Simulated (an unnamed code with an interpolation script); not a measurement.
# Density of states of SiO₂: LDA and G₀W₀

SiO₂ in the hexagonal space group P6₂22; a = 5.013 Å and c = 5.470 Å. LDA levels and G₀W₀ quasiparticle levels, both computed with an electronic-structure code and interpolated to a dense mesh through Wannier functions; each level is drawn as a Gaussian (σ = 0.21 eV), and only the bands next to the gap are shown, the empty ones as far up as the interpolation can be trusted.

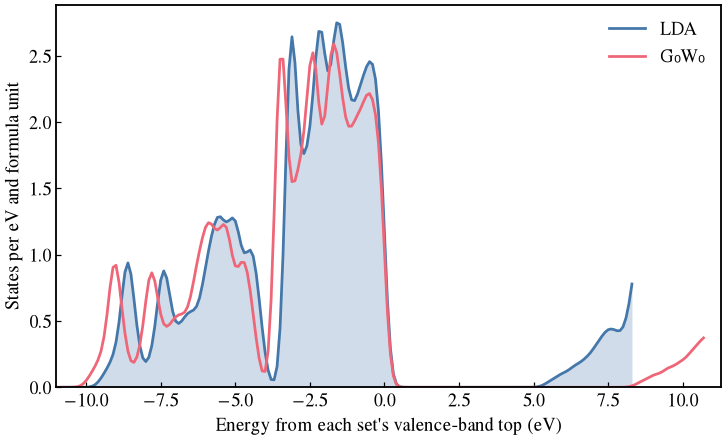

The quasiparticle correction widens the gap from 5.33 to 8.37 eV. Basis and mesh are finite, so the G₀W₀ gap isn't fully converged. It also depends on the LDA levels that it starts from. SiO₂ normally takes another structure (P3₁21).

Measured cost of this study's runs, whether or not they are used above (LDA, SiO2, 9 atoms, k-mesh 6×6×4, cutoff 420 eV), all on 1 × NVIDIA H100 80GB HBM3 (shared by up to 6 runs) with 3 threads of AMD EPYC 7R13 (Zen 3), shared host:

| run | empty bands | screening cutoff | frequencies | wall time |
| --- | --- | --- | --- | --- |
| SCF and Wannier overlaps | – | – | – | 86 s |
| G0W0 | 496 | 150 eV | contour deformation | 1.9 min |
